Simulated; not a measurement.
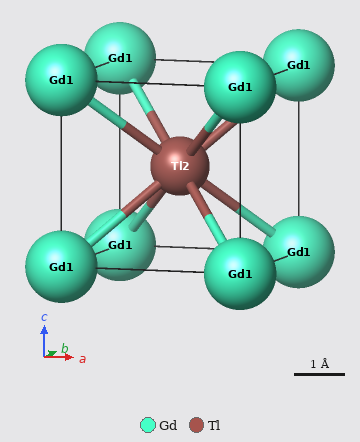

Figure 1. The input geometry (ball-and-stick view of the cell of the calculation, seen slightly off an axis; atoms are numbered from 1 in the order of the input).

# Single-point calculation of GdTl

GdTl (Pm-3m, 2 atoms in the cell), computed with DFT, LDA, plane waves, PAW, spin-polarised.

The structure derives from a Materials Project entry. Figures and captions count atoms from 1; the log counts them from 0 in places.

Input
```yaml
crystal:
  lattice:
    - [3.7879696838, 0.0, 0.0]
    - [0.0, 3.7879696838, 0.0]
    - [0.0, 0.0, 3.7879696838]
  atoms:
    - { symbol: Gd, position: [0.0, 0.0, 0.0], spin: 7.0 }
    - { symbol: Tl, position: [0.5, 0.5, 0.5] }
magnetization:
  spin_polarized: true
kpoints:
  mp_grid: { grid: [10, 10, 10], shift: [0.5, 0.5, 0.5] }
scf:
  occupations: { method: fermi_dirac, width: 0.05 }
hamiltonian:
  xc: lda
  pseudopotentials: { kind: paw }
output:
  forces: true
  stress: true
  eigenvalues: true
  efg: { contact_densities: true }
  write_density: true
  write_potential: true
  elf: true
  volumetric_format: npy
accuracy: high
```

Command:
```bash
dft run input.yaml --threads 1 --pin off --max-ram 3072MiB --backend cpu --events-out ev --progress --plain --runs-dir out
```

Output
```
Gd, Tl: output.efg is read without spin–orbit coupling, which moves field gradients at and beside such atoms by some per cent and up to a factor of two; PAW files take it under magnetization.noncollinear and magnetization.spin_orbit
Engine: dft, aarch64-unknown-linux-gnu
Pseudopotentials: kind: paw
Pseudopotential: Gd, paw, valence charge 18, recommended cutoff 420 eV (normal), Gd.paw
Pseudopotential: Tl, paw, valence charge 13, recommended cutoff 420 eV (normal), Tl.paw
Functional definition: SPW92
  exchange = slater_x
  correlation = pw_c
Crystal: 2 atoms, lattice volume = 54.352 Å³
Basis set: ecut = 420 eV, 1045 PW (Γ)
Bands: 23, of which v1, the nominal top of the filled ones, is band 16 counted from 1 (15 counted from 0)
Symmetry: 48 space group operations
Space group: Pm-3m (ITA 221), of the structure as read, at distance tolerance 3.8e-5 Å
Magnetic group: BNS 221.92 (UNI 1594), of the structure as read, at distance tolerance 3.8e-5 Å
k-points: 35 of 1000
Non-local potential: Gd, projectors of the file, l = 0: 3, l = 1: 2, l = 2: 2, l = 3: 3
Non-local potential: Tl, projectors of the file, l = 0: 2, l = 1: 2, l = 2: 2, l = 3: 1
PAW form: soft (Blöchl's): semilocal exchange-correlation on the pseudo side does not see the compensation charge
PAW frozen core: Gd, regenerated for the run's functional, and the local potential with it (the file was generated under x = pbe(κ = 0.804, μ = 0.2195149727645171), c = pbe(β = 0.06672455060314922))
PAW frozen core: Tl, regenerated for the run's functional, and the local potential with it (the file was generated under x = pbe(κ = 0.804, μ = 0.2195149727645171), c = pbe(β = 0.06672455060314922))
PAW one-centre angular grid: Gd, 590 points (default); XC on 64 Gauss nodes
PAW one-centre angular grid: Tl, 590 points (default); XC on 64 Gauss nodes
Initial density: superposition of atomic densities (chi_scale 0.1, normalization cell)
Starting moments: Σ|m| = 7 μB on 1 of 2 sites
Initial wavefunctions: pseudopotential atomic-orbital guess
Functional: x = slater, c = lda
iter 1 solved again at ethr=1.56e-3 eV; its pass at ethr=3.10e-3 eV (dr2=4.85e-1 eV) is discarded
SCF iter   1: F=—  HF=-20274.476058 eV  |F-HF|=—  |Δ(HF+E_count)|=         —  Δρ=2.17e-2 (↑1.41e-2 ↓2.17e-2)  dr2=4.85e-1  dr2_m=7.00e-2  M=7.084 μB ∫|m|=7.098 μB  β_m=0.30  ethr=1.56e-3  ⟨swp⟩=1.0  Hψ=9113  notcnv=0
Mixer restart at iter 1: flushing history
preconditioner: auto → Kerker (q_TF=auto, 2.485 Å⁻¹)  [metal: Δε(μ)=0.024 eV  Ē_g=11.264 eV  σ=0.050 eV  W_gap=0.12  n_scr=18 (ndim 8)  ℏωp=27.1 eV  f_vac=0.000  D(μ)=2.74/eV (n_scr^D=26)]
spin=Collinear: Kerker preconditioning applied to the charge; magnetization (m = ρ↑ − ρ↓) channel mixes plain (no charge-response kernel on spin).
SCF iter   2: F=—  HF=-20274.399900 eV  |F-HF|=—  |Δ(HF+E_count)|=   7.62e-2  Δρ=1.76e-2 (↑9.69e-3 ↓1.76e-2)  dr2=2.69e-1  dr2_m=4.62e-2  M=7.095 μB ∫|m|=7.114 μB  β_m=0.65  ethr=1.56e-3  ⟨swp⟩=1.4  Hψ=1643  notcnv=0
SCF iter   3: F=—  HF=-20274.400239 eV  |F-HF|=—  |Δ(HF+E_count)|=   3.39e-4  Δρ=4.80e-3 (↑3.38e-3 ↓4.80e-3)  dr2=1.52e-2  dr2_m=5.77e-3  M=7.145 μB ∫|m|=7.176 μB  β_m=0.79  ethr=8.68e-4  ⟨swp⟩=2.7  Hψ=3358  notcnv=0
SCF iter   4: F=—  HF=-20274.402656 eV  |F-HF|=—  |Δ(HF+E_count)|=   2.42e-3  Δρ=2.82e-3 (↑2.21e-3 ↓2.82e-3)  dr2=1.55e-2  dr2_m=1.15e-4  M=7.173 μB ∫|m|=7.210 μB  β_m=0.65  ethr=4.90e-5  ⟨swp⟩=2.8  Hψ=3198  notcnv=0
SCF iter   5: F=—  HF=-20274.397664 eV  |F-HF|=—  |Δ(HF+E_count)|=   4.99e-3  Δρ=7.08e-4 (↑4.92e-4 ↓7.08e-4)  dr2=6.61e-4  dr2_m=3.54e-5  M=7.177 μB ∫|m|=7.215 μB  β_m=0.82  ethr=4.90e-5  ⟨swp⟩=2.3  Hψ=3267  notcnv=0
SCF iter   6: F=—  HF=-20274.397824 eV  |F-HF|=—  |Δ(HF+E_count)|=   1.59e-4  Δρ=2.22e-4 (↑1.39e-4 ↓2.22e-4)  dr2=4.05e-5  dr2_m=1.54e-6  M=7.179 μB ∫|m|=7.217 μB  β_m=0.91  ethr=2.13e-6  ⟨swp⟩=2.0  Hψ=3109  notcnv=0
SCF iter   7: F=—  HF=-20274.397860 eV  |F-HF|=—  |Δ(HF+E_count)|=   3.62e-5  Δρ=6.00e-5 (↑4.06e-5 ↓6.00e-5)  dr2=3.09e-6  dr2_m=3.41e-7  M=7.178 μB ∫|m|=7.216 μB  β_m=0.96  ethr=1.31e-7  ⟨swp⟩=2.0  Hψ=2705  notcnv=0
SCF iter   8: F=—  HF=-20274.397862 eV  |F-HF|=—  |Δ(HF+E_count)|=   2.58e-6  Δρ=1.05e-5 (↑1.05e-5 ↓1.02e-5)  dr2=1.40e-7  dr2_m=1.79e-8  M=7.178 μB ∫|m|=7.215 μB  β_m=0.98  ethr=9.97e-9  ⟨swp⟩=2.0  Hψ=2713  notcnv=0
SCF iter   9: F=—  HF=-20274.397862 eV  |F-HF|=—  |Δ(HF+E_count)|=   5.61e-8  Δρ=2.74e-6 (↑2.08e-6 ↓2.74e-6)  dr2=9.77e-9  dr2_m=8.71e-10  M=7.178 μB ∫|m|=7.215 μB  β_m=0.99  ethr=4.52e-10  ⟨swp⟩=2.6  Hψ=2608  notcnv=0
iter 10 met the thresholds in force, and the SCF goes on for the forces or the stress (scf.convergence.dr2_threshold)
SCF iter  10: F=-20274.397862 eV  HF=-20274.397862 eV  |F-HF|=1.27e-10  |Δ(HF+E_count)|=   7.33e-9  Δρ=1.36e-6 (↑5.77e-7 ↓1.36e-6)  dr2=1.16e-9  dr2_m=2.27e-10  M=7.178 μB ∫|m|=7.215 μB  β_m=0.99  ethr=3.15e-11  ⟨swp⟩=6.1  Hψ=9614  notcnv=0
SCF iter  11: F=—  HF=-20274.397862 eV  |F-HF|=—  |Δ(HF+E_count)|=  7.28e-11  Δρ=2.52e-7 (↑2.08e-7 ↓2.52e-7)  dr2=1.10e-10  dr2_m=2.19e-12  M=7.178 μB ∫|m|=7.215 μB  β_m=1.00  ethr=3.74e-12  ⟨swp⟩=1.0  Hψ=1610  notcnv=0
SCF iter  12: F=—  HF=-20274.397862 eV  |F-HF|=—  |Δ(HF+E_count)|=  1.46e-11  Δρ=6.94e-8 (↑2.96e-8 ↓6.94e-8)  dr2=5.14e-12  dr2_m=3.64e-13  M=7.178 μB ∫|m|=7.215 μB  β_m=1.00  ethr=1.00e-12  ⟨swp⟩=2.1  Hψ=2670  notcnv=0
SCF iter  13: F=-20274.397862 eV  HF=-20274.397862 eV  |F-HF|=3.64e-12  |Δ(HF+E_count)|=    0.00e0  Δρ=8.37e-8 (↑1.30e-8 ↓8.37e-8)  dr2=4.74e-12  dr2_m=7.24e-13  M=7.178 μB ∫|m|=7.215 μB  ethr=1.00e-12  ⟨swp⟩=4.5  Hψ=6810  notcnv=0
SCF 1 converged in 13 iterations: F = -20274.397862 eV  dr2 = 4.74e-12
  greatest PAW one-centre occupation: 0.998 electrons in one spin orbital (limit 2), on the Gd atom at site 0 (counted from 0), in its partial waves of l = 0
```

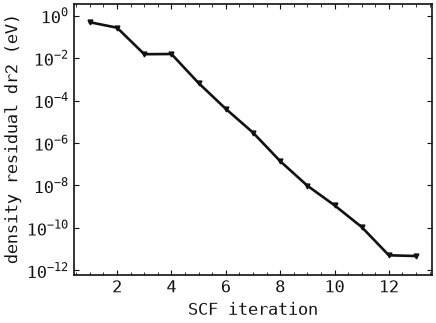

Figure 2. Convergence of the self-consistent field: density residual dr2 against the SCF iteration. The residual falls almost steadily, with no more than small rises.

```
SCF converged after 13 iterations
Magnetization: 7.1780 μB (19.0890 up, 11.9110 down)
Absolute magnetization: 7.2149 μB (∫|ρ↑−ρ↓|, with the PAW one-centre terms)
Spin contamination: 0.0432 ħ² per cell (⟨S²⟩ above its minimum at these occupations)
Per-site moments (μB) at R_I (Å): [(7.015381299973689, 1.3531971646611443), (-0.011219539885551268, 1.3531971646611443)]
Free energy (F): -20274.397862 eV
Harris-Foulkes:  -20274.397862 eV  (|F-HF|=3.64e-12)
Internal energy: -20274.382044 eV  (E = F + TS)
E sigma→0 (E₀):  -20274.389953 eV
Entropy (-TS):   -0.015818 eV (-7.909 meV/atom)
Fermi energy:    13.103703 eV
--- Per-component energies (eV) ---
  E_band       = 23.867186
  E_kinetic    = 736.463191
  E_local      = -2818.769118  (includes V_loc(G=0)·N_el)
  E_nonlocal   = 622.042671
  E_hartree    = 1134.379788
  E_xc         = -459.193252
  E_vxc        = -394.468654  (∫ρ·V_xc dr)
  E_paw        = -16118.409481  (= ΣΔE_a)
  E_vpaw       = -390.160625  (= ΣTr[D̂ρ^β])
  E_aug_tail   = 0.000033  (compensation charges beyond the density's cutoff)
  E_ewald      = -3372.033349
  E_core_change = 1.137472  (= ΣΔE_core)
  E_smearing   = -0.015818  (= −TS)
  E_closure    = 0.000000  (closes the sum)
  Σ components = -20274.397862   (vs F -20274.397862, Δ=0.00e0)
--- Forces (eV/Å), atoms counted from 1 ---
  atom   1  Gd    -0.00000000    -0.00000000    -0.00000000
  atom   2  Tl     0.00000000    -0.00000000     0.00000000
  max |Σ_I F_I| component: 3.77e-29 eV/Å
--- Stress (GPa, compression-positive) ---
       -2.802180       0.000000       0.000000
        0.000000      -2.802180       0.000000
        0.000000       0.000000      -2.802180
  P = ⅓ Tr σ = -2.8022 GPa (-28.022 kbar)
--- PAW observables at the nuclei: V_zz in 10²¹ V/m², potentials from the cell's mean, atoms counted from 1 ---
  atom   1  Gd V_zz =    +0.000000   η = 0.0000   by run symmetry: forbidden
            electrostatic potential = -11780.082432 V   contact ρ = 3967589.581185 e/Å³   contact ρ_s (e/Å³): all electrons +0.462867, valence +66.760165
  atom   2  Tl V_zz =    -0.000000   η = 0.0000   by run symmetry: forbidden
            electrostatic potential = -17137.204175 V   contact ρ = 15225059.147947 e/Å³   contact ρ_s (e/Å³): all electrons -8.293526, valence -8.285126
--- Band table (eV; the first three rows and the last of 70) ---
  k-point 0 ↑: bands = ["-32.0779", "-9.4810", "-9.4785", "-9.4785", "1.4823", "1.4823", "1.6912", "1.6912", "1.6962", "4.2050", "8.5942", "8.5950", "8.5950", "8.6055", "8.6056", "8.6056", "8.6628", "12.6538", "12.6538", "15.1843", "15.9478", "15.9478", "17.0064"]
  k-point 1 ↑: bands = ["-32.0757", "-9.5303", "-9.4764", "-9.4753", "1.4892", "1.5320", "1.6813", "1.6832", "1.6980", "4.4606", "8.5824", "8.6002", "8.6004", "8.6053", "8.6109", "8.6113", "8.6639", "12.3801", "12.6837", "14.4175", "15.0309", "15.8291", "16.5107"]
  k-point 2 ↑: bands = ["-32.0723", "-9.6111", "-9.4706", "-9.4699", "1.5005", "1.6116", "1.6657", "1.6705", "1.7010", "4.9457", "8.5661", "8.6011", "8.6080", "8.6097", "8.6228", "8.6228", "8.6657", "11.3869", "12.7367", "14.1179", "14.2784", "15.7255", "16.4360"]
  k-point 34 ↓: bands = ["-29.1095", "-7.4992", "-7.4992", "-7.4986", "1.6004", "1.6131", "1.6131", "1.9051", "1.9051", "8.2161", "10.8416", "10.8416", "11.2012", "13.4691", "13.4706", "13.4706", "13.5625", "13.5681", "13.5681", "13.7384", "17.8003", "17.8801", "17.8801"]
```

File rho_z.tsv
```
# z_ang	rho[e/angstrom^3]	rho_spin[e/angstrom^3]
# format = dft-planar-average/11
# lattice	3.787969684	0.000000000	0.000000000
# lattice	0.000000000	3.787969684	0.000000000
# lattice	0.000000000	0.000000000	3.787969684
# sites	2
# site	64	0.000000000	0.000000000	0.000000000
# site	81	1.893984842	1.893984842	1.893984842
0.000000	1.113684e0	6.381617e-1
0.126266	1.067296e0	5.867108e-1
0.252531	9.384208e-1	4.548381e-1
0.378797	7.577855e-1	2.958253e-1
0.505063	5.696992e-1	1.615739e-1
0.631328	4.141392e-1	7.634285e-2
0.757594	3.111769e-1	3.445210e-2
0.883860	2.611190e-1	1.735291e-2
1.010125	2.558026e-1	1.030254e-2
1.136391	2.883466e-1	6.760136e-3
1.262657	3.539797e-1	4.763225e-3
1.388922	4.458126e-1	3.600291e-3
1.515188	5.527568e-1	2.922268e-3
1.641454	6.583189e-1	2.609088e-3
1.767719	7.389546e-1	2.551221e-3
1.893985	7.696286e-1	2.565722e-3
2.020250	7.389546e-1	2.551221e-3
2.146516	6.583189e-1	2.609088e-3
2.272782	5.527568e-1	2.922268e-3
2.399047	4.458126e-1	3.600291e-3
2.525313	3.539797e-1	4.763225e-3
2.651579	2.883466e-1	6.760136e-3
2.777844	2.558026e-1	1.030254e-2
2.904110	2.611190e-1	1.735291e-2
3.030376	3.111769e-1	3.445210e-2
3.156641	4.141392e-1	7.634285e-2
3.282907	5.696992e-1	1.615739e-1
3.409173	7.577855e-1	2.958253e-1
3.535438	9.384208e-1	4.548381e-1
3.661704	1.067296e0	5.867108e-1
```

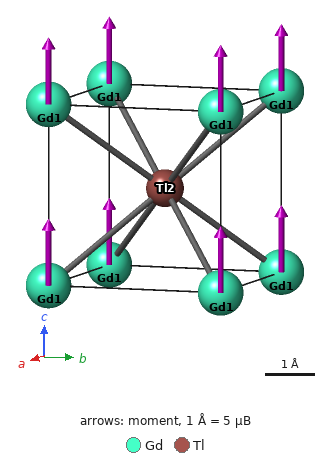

Figure 3. Magnetic moments of the sites as pink arrows (ball-and-stick view of the cell of the calculation, seen slightly off an axis; atoms are numbered from 1 in the order of the input); small moments hardly show. The run is collinear, so the axis drawn is arbitrary. Site moments: Gd1 (7.02 μB). They are counted near the atoms and needn't add up to the moment of the cell.

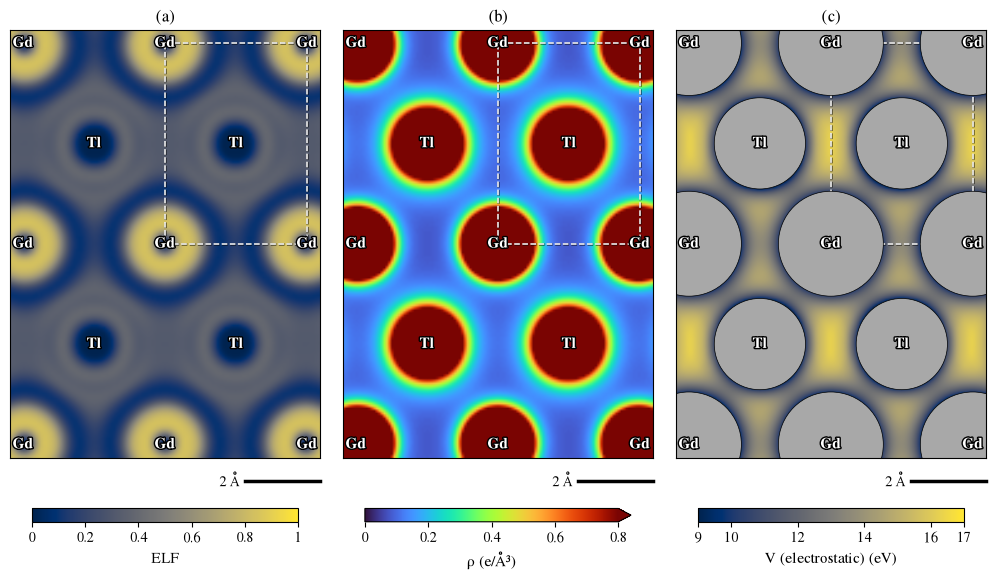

Figure 4. (a) electron localisation function; (b) valence charge density (pseudo); (c) electrostatic potential (local pseudopotential plus Hartree) felt by an electron on the (110) plane of the conventional cell. Grey discs, where drawn, cover atomic cores. The plane passes through Gd and Tl nuclei. Gd–Tl (3.28 Å): the density is about 0.15 e/Å³ at the midpoint; the ELF is about 0.20 at the midpoint (no localised pair between them). Away from the nuclei the density in this plane falls to 0.08 e/Å³ at its lowest. The strong features right at Gd lie inside the PAW spheres (semicore, d or f shells) and say nothing about bonding. Outside the cores the potential energy rises away from the atoms and is highest about 1.9 Å from the nearest atoms; outside the discs it spans about 7 eV, and its zero is arbitrary. Core electrons are frozen (PAW), so the fields are smoothed inside the atomic spheres.

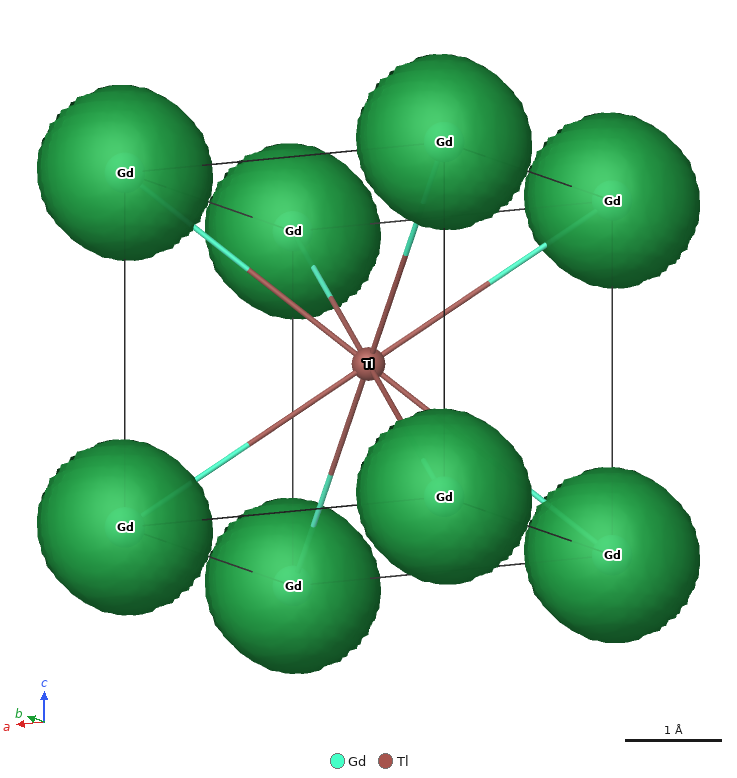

Figure 5. Isosurface of the magnetisation density (up minus down) at +0.2 e/Å³ (green), seen at an oblique angle. Sticks mark near contacts. The outline is the cell set on symmetry axes. The cell of the calculation (2 atoms) carries 7.2 μB net.

Key numbers

```tsv
quantity	value
outcome	converged
space group (tolerance 0.01 Å)	Pm-3m (221)
electrons treated	31
free energy	−20274.3979 eV
Fermi energy	13.104 eV
net moment of the cell	7.18 μB
integrated absolute moment	7.21 μB
pressure	−2.80 GPa
largest force (length of the vector)	under 0.001 eV/Å
hardware	1 thread of Arm Neoverse V1, 24 GiB of memory available, shared host
wall time	14 s
peak memory	0.45 GiB
```

Remarks

Settings chosen away from the usual ones: kpoints.mp_grid.shift = [0.5, 0.5, 0.5], accuracy = "high". Warnings of the run: the field gradients leave out spin–orbit coupling. Spin–orbit coupling is left out, which matters for Tl.
